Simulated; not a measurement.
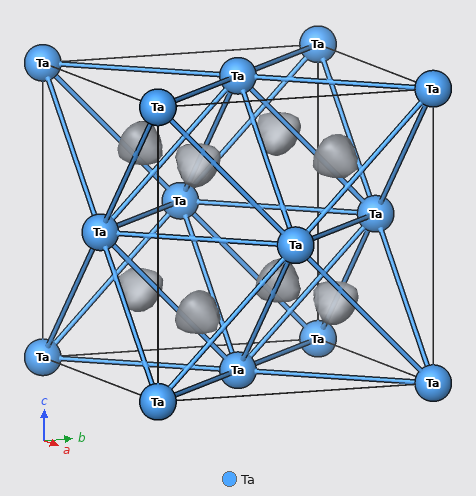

Figure. Ta. Isosurface of the electron localisation function at 0.65 (grey), seen slightly off an axis. Core shells and regions of very low density are left out. Sticks mark near contacts.

Space group Fm-3m.

These are results of an electronic-structure code, Kohn-Sham DFT of a periodic cell, HSE06, built-in PAW, not measurements.

Core electrons are frozen (PAW), and the valence fields are smoothed inside the atomic spheres.

> What do the ELF domains correspond to?

At this value the surface marks out eight pockets between the atoms, centred on no nucleus (multi-centre or interstitial), counted in one cell of 4 atoms. Any copies at cell faces, edges or corners count once. There are no localised bonds or lone pairs at this value.

Values along the shortest contacts:
Ta–Ta (2.97 Å): the ELF is about 0.30 at the midpoint.

> Does the calculation give a band gap?

It is metallic or semimetallic at this level of theory: no gap opens.

Timing: the HSE06 cell relaxation behind this needed 37 s of wall time on one NVIDIA H100 GPU, with 2 threads of AMD EPYC 7R13 (Zen 3). The host was shared with other jobs. The program was a development build.
